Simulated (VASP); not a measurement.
## Single-point calculation, with input and output: P

System: P (P-1, 2 atoms in the cell).
Method: Kohn-Sham DFT of a periodic cell, PBE, VASP PAW PBE potentials, minimal, no spin polarisation (VASP 6.6.1).

The structure derives from a Materials Project entry. It belongs to a series of runs on one base structure; here: grid = ENCUT=460 k=17x17x9 ISMEAR=0 SIGMA=0.1 PREC=Accurate EDIFF=1e-06 LREAL=False ADDGRID=False LASPH=True; atoms moved at random by about 0.1 A.

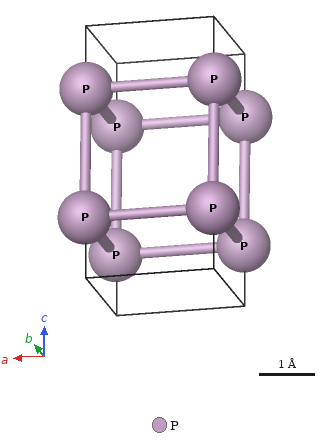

The structure as given in the input (ball-and-stick view of the cell of the calculation, seen at an oblique angle). Near neighbours in the crystal (not all of them lie inside the picture): P has 6 P at 2.37 to 2.48 Å.

INCAR:
```
PREC = Accurate
ENCUT = 460
EDIFF = 1E-6
ISMEAR = 0
SIGMA = 0.1
LREAL = False
LASPH = True
NELM = 100
ALGO = Normal
ISIF = 2
LWAVE = False
LCHARG = False
GGA = PE
ADDGRID = False
```

KPOINTS:
```
regular mesh
0
Gamma
  17 17 9
```

POSCAR:
```
P
1.0
    2.4246941115      0.0000000000      0.0000000000
    0.0000000000      2.4385351442      0.0000000000
   -0.0203144631      0.0000000000      4.8524328982
P
2
Direct
   -0.0009640000     -0.0137570000      0.7520410000
    1.0088450000      0.0001830000      0.2407300000
```

Launched with:
```bash
cat potpaw_PBE.64/P/POTCAR > POTCAR
mpirun -np 1 vasp_std > vasp.out
```

OSZICAR:
```
N       E                     dE             d eps       ncg     rms          rms(c)
DAV:   1     0.169585499388E+02    0.16959E+02   -0.43130E+03 23458   0.873E+02
DAV:   2    -0.981842144154E+01   -0.26777E+02   -0.25718E+02 35254   0.114E+02
DAV:   3    -0.105330631187E+02   -0.71464E+00   -0.70532E+00 30287   0.200E+01
DAV:   4    -0.105373839341E+02   -0.43208E-02   -0.43129E-02 34158   0.159E+00
DAV:   5    -0.105374015988E+02   -0.17665E-04   -0.17663E-04 30521   0.712E-02    0.675E+00
DAV:   6    -0.105382786764E+02   -0.87708E-03   -0.43113E-03 29658   0.518E-01    0.403E+00
DAV:   7    -0.105402371379E+02   -0.19585E-02   -0.49019E-03 25333   0.754E-01    0.155E-01
DAV:   8    -0.105403506333E+02   -0.11350E-03   -0.33647E-04 29443   0.146E-01    0.775E-02
DAV:   9    -0.105404467569E+02   -0.96124E-04   -0.97242E-05 25105   0.965E-02    0.249E-02
DAV:  10    -0.105404492352E+02   -0.24783E-05   -0.21225E-06 33367   0.136E-02    0.781E-03
DAV:  11    -0.105404494810E+02   -0.24580E-06   -0.64314E-07 19778   0.718E-03
   1 F= -.10540449E+02 E0= -.10538862E+02  d E =-.317564E-02
```

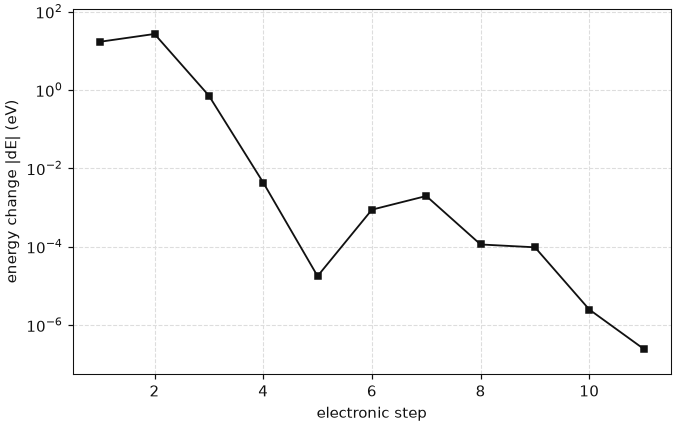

Convergence of the self-consistent field: energy change |dE| against the electronic step. It takes 11 electronic steps. The density is held fixed in the first few steps, and dE rises again when its update begins.

Parts of OUTCAR:
```
PREC = Accurate
   ENCUT = 460
   EDIFF = 1E-6
   ISMEAR = 0
   LREAL = False
   LASPH = True
   NELM = 100
   ISIF = 2
   GGA = PE

 Found   1301 irreducible k-points:

 Following reciprocal coordinates:
            Coordinates               Weight
  0.000000  0.000000  0.000000      1.000000
  0.058824  0.000000  0.000000      2.000000
  0.117647  0.000000  0.000000      2.000000
  0.176471  0.000000 -0.000000      2.000000
  0.235294  0.000000  0.000000      2.000000
  0.294118  0.000000  0.000000      2.000000
   k-points           NKPTS =   1301   k-points in BZ     NKDIM =   1301   number of bands    NBANDS=      9
   number of dos      NEDOS =    301   number of ions     NIONS =      2
   total plane-waves  NPLWV =  11664
   dimension x,y,z NGX =    18 NGY =   18 NGZ =   36
   dimension x,y,z NGXF=    36 NGYF=   36 NGZF=   72
   ions per type =               2
   NGX,Y,Z   is equivalent  to a cutoff of  12.34, 12.27, 12.33 a.u.
   NGXF,Y,Z  is equivalent  to a cutoff of  24.68, 24.54, 24.67 a.u.
 SYSTEM =  unknown system
   PREC   = accura    normal or accurate (medium, high low for compatibility)
   ISTART =      0    job   : 0-new  1-cont  2-samecut
   ICHARG =      2    charge: 1-file 2-atom 10-const
   ISPIN  =      1    spin polarized calculation?
   LNONCOLLINEAR =      F non collinear calculations
   LSORBIT =      F    spin-orbit coupling
   LASPH  =      T    aspherical Exc in radial PAW
   ENCUT  =  460.0 eV  33.81 Ry    5.81 a.u.   4.24  4.26  8.49*2*pi/ulx,y,z
   NELM   =    100;   NELMIN=  2; NELMDL= -5     # of ELM steps
   EDIFF  = 0.1E-05   stopping-criterion for ELM
   LREAL  =      F    real-space projection
   EDIFFG = 0.1E-04   stopping-criterion for IOM
   NSW    =      0    number of steps for IOM
   IBRION =     -1    ionic relax: 0-MD 1-quasi-New 2-CG
   NFREE  =      0    steps in history (QN), initial steepest desc. (CG)
   ISIF   =      2    stress and relaxation
   ISYM   =      2    0-nonsym 1-usesym 2-fastsym
   POTIM  = 0.5000    time-step for ionic-motion
   TEBEG  =    0.0;   TEEND  =   0.0 temperature during run
   PSTRESS=    0.0 pullay stress
   NELECT =      10.0000    total number of electrons
   NUPDOWN=      -1.0000    fix difference up-down
   EMIN   =  10.00;   EMAX   =-10.00  energy-range for DOS
   EFERMI =   0.00;   METHOD = LEGACY
   ISMEAR =     0;   SIGMA  =   0.10  broadening in eV -4-tet -1-fermi 0-gaus
   EFERMI_NEDOS =   21; number of points for ismear=-14 and -15
   IALGO  =     38    algorithm
   IMIX   =      4    mixing-type and parameters
     AMIX     =   0.40;   BMIX     =  1.00
     AMIX_MAG =   1.60;   BMIX_MAG =  1.00
  volume/ion in A,a.u.               =      14.35        96.81
  Fermi-wavevector in a.u.,A,eV,Ry     =   1.152107  2.177167 18.059715  1.327352
  Thomas-Fermi vector in A             =   2.288761
   LORBIT       =      0    0 simple, 1 ext, 2 COOP (PROOUT), +10 PAW based schemes
   GGA     = PE    functional components
   LHFCALC =     F    Hartree Fock is set to
   AEXX    =    0.0000 exact exchange contribution
   IVDW    =     0    specifies the selected vdW correction
   LEPSILON=     F    determine dielectric tensor
   LRPA    =     F    only Hartree local field effects (RPA)
 non-spin polarized calculation
 Gauss-broadening in eV      SIGMA  =   0.10
  energy-cutoff  :      460.00
  volume of cell :       28.69
 maximum number of plane-waves:       655
 NGX is ok and might be reduce to    18
   NGX =  9   NGY =  9   NGZ = 17

 number of electron      10.0000000 magnetization

 Free energy of the ion-electron system (eV)
  ---------------------------------------------------
  ext. energy  EPLUGINS =         0.00000000
  ---------------------------------------------------
  free energy    TOTEN  =       -10.54044948 eV

  energy without entropy =      -10.53727384  energy(sigma->0) =      -10.53886166

 E-fermi :   9.7890     XC(G=0): -11.3428     alpha+bet :-15.3918

 val. band max:        9.7872523664   @ k =  -0.1176   0.2941  -0.4444
 cond. band min:       9.7898179170   @ k =  -0.4706   0.2941   0.4444
 fundamental gap:      0.0025655505
 Fermi energy:         9.7890268587

 k-point     1 :       0.0000    0.0000    0.0000
  band No.  band energies     occupation
      1      -6.8128      2.00000
      2      -2.3657      2.00000
      3       1.0645      2.00000
      4      14.7929      0.00000
      5      15.0179      0.00000
      6      15.0444      0.00000
      7      16.5860      0.00000
      8      16.6567      0.00000
      9      17.7495      0.00000

 k-point     2 :       0.0588    0.0000    0.0000
  band No.  band energies     occupation
      1      -6.7324      2.00000
      2      -2.2849      2.00000
      3       1.1374      2.00000
      4      13.4860      0.00000
      5      14.8565      0.00000
      6      15.0910      0.00000
      7      16.5805      0.00000
      8      16.6702      0.00000
      9      17.7876      0.00000

 k-point     3 :       0.1176    0.0000    0.0000
  band No.  band energies     occupation
      1      -6.4920      2.00000
      2      -2.0431      2.00000
      3       1.3545      2.00000
      4      11.3547      0.00000
      5      14.6717      0.00000
      6      15.0478      0.00000
      7      15.2863      0.00000
      8      16.8511      0.00000
      9      17.9621      0.00000

 k-point     4 :       0.1765    0.0000   -0.0000
  band No.  band energies     occupation
      1      -6.0941      2.00000
      2      -1.6420      2.00000
      3       1.7106      2.00000
      4       9.2488      2.00000
      5      12.7430      0.00000
      6      15.3560      0.00000
      7      15.5904      0.00000
      8      17.1539      0.00000
      9      18.2533      0.00000

 k-point     5 :       0.2353    0.0000    0.0000
  band No.  band energies     occupation
      1      -5.5441      2.00000
      2      -1.0850      2.00000
      3       2.1950      2.00000
      4       7.2397      2.00000
      5      10.8611      0.00000
      6      15.7740      0.00000
      7      15.9906      0.00000
      8      16.4174      0.00000
      9      17.5712      0.00000

 k-point     6 :       0.2941    0.0000    0.0000
  band No.  band energies     occupation
      1      -4.8528      2.00000
      2      -0.3781      2.00000
      3       2.7855      2.00000
      4       5.3643      2.00000
      5       9.0695      2.00000
      6      14.5160      0.00000
      7      16.2786      0.00000
      8      16.5182      0.00000
      9      18.0384      0.00000

 [... further k-points ...]

------------------------ aborting loop because EDIFF is reached ----------------------------------------

  FORCE on cell =-STRESS in cart. coord.  units (eV):
  Direction    XX          YY          ZZ          XY          YZ          ZX
  --------------------------------------------------------------------------------------
  -------------------------------------------------------------------------------------
  Total        0.4863467      0.1837850      0.4729998     -0.0046853     -0.0140930      0.0369903
  in kB       27.1588265     10.2630173     26.4135017     -0.2616412     -0.7869868      2.0656317
  external PRESSURE =      21.2784485 kB  Pullay stress =       0.0000000 kB

 VOLUME and BASIS-vectors are now :
 -----------------------------------------------------------------------------
  energy-cutoff  :      460.00
  volume of cell :       28.69
      direct lattice vectors                 reciprocal lattice vectors
     2.424694112  0.000000000  0.000000000     0.412423157  0.000000000  0.001726589
     0.000000000  2.438535144  0.000000000     0.000000000  0.410082259  0.000000000
    -0.020314463  0.000000000  4.852432898     0.000000000  0.000000000  0.206082190

 POSITION                                       TOTAL-FORCE (eV/Angst)
 -----------------------------------------------------------------------------------
      2.40708      2.40499      3.64923         0.043617      0.063899     -0.117731
      0.01656      0.00045      1.16813        -0.043617     -0.063899      0.117731
 -----------------------------------------------------------------------------------
    total drift:                               -0.000001      0.000000     -0.000001

  FREE ENERGIE OF THE ION-ELECTRON SYSTEM (eV)
  ---------------------------------------------------
  free  energy   TOTEN  =       -10.5404494810 eV

  energy  without entropy=      -10.5372738435  energy(sigma->0) =      -10.53886166
```

CONTCAR:
```
P
   1.00000000000000
     2.4246941115000000    0.0000000000000000    0.0000000000000000
     0.0000000000000000    2.4385351441999998    0.0000000000000000
    -0.0203144631000000    0.0000000000000000    4.8524328982000000
  P
     2
Direct
     0.9990359999999967    0.9862430000000018    0.7520409999999984
     0.0088450000000009    0.0001829999999998    0.2407299999999992

  0.00000000E+00  0.00000000E+00  0.00000000E+00
  0.00000000E+00  0.00000000E+00  0.00000000E+00
```

Results in brief:

| quantity | value |
| --- | --- |
| outcome | converged |
| space group (tolerance 0.01 Å) | P-1 (2) |
| electrons treated | 10 |
| free energy | −10.5404 eV |
| Fermi energy | 9.789 eV |
| gap on the k-point mesh | none (metallic) |
| pressure | 2.13 GPa |
| largest force (length of the vector) | 0.141 eV/Å |
| hardware | 1 thread of Intel Xeon @ 2.50GHz (Skylake/Cascade Lake), 128 GiB of memory available, shared host |
| wall time | 3.5 min |
| peak memory | 0.32 GiB |

Remarks:

Settings chosen away from the usual ones: grid = ENCUT=460 k=17x17x9 ISMEAR=0 SIGMA=0.1 PREC=Accurate EDIFF=1e-06 LREAL=False ADDGRID=False LASPH=True; atoms moved at random by about 0.1 A. The settings depart from the standard set-up of this series, which can bear on the numbers.
